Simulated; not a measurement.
# P on the O site in ZnO: how the atoms around it move

P on the O site in ZnO, a crystal with space group P6₃mc: charge state +1, in a supercell of 72 atoms whose total spin moment was set to 2 μB. The atoms were relaxed with r²SCAN.

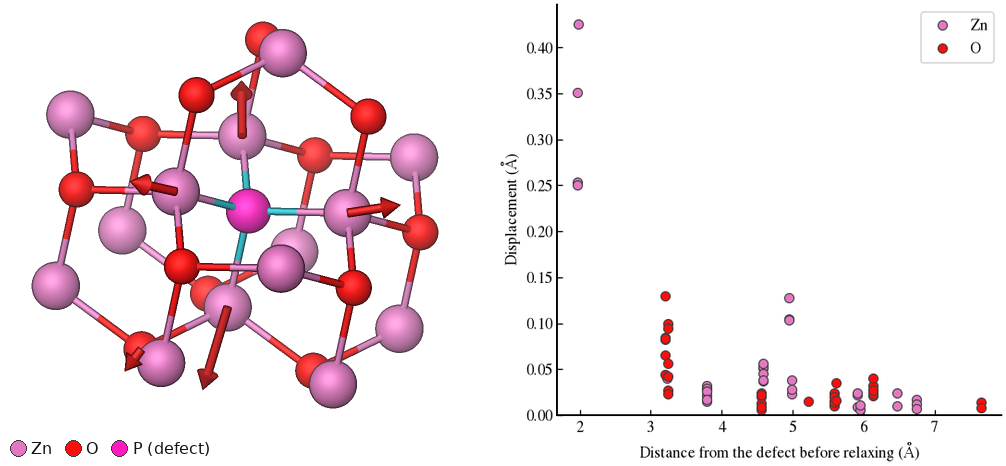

Left: the surroundings of the defect before relaxing, with arrows 4 times as long as the displacements. Right: how far each other atom moves.

The nearest neighbours of the P atom are four Zn. Their distance from it grows from 1.97 to 2.29 Å on average. They don't all do so alike: afterwards they lie between 2.25 and 2.34 Å away. The largest displacement of another atom is 0.43 Å; beyond 4.9 Å, half the shortest distance between a defect and its periodic image, no atom moves by more than 0.13 Å.

Cost of the run (relaxation of atoms, r2SCAN, spin-polarised, Zn36PO35, 72 atoms, charge +1, k-mesh 1×1×1, cutoff 500 eV): 5.7 min of wall time on 8 threads of Arm Neoverse V1, shared host.
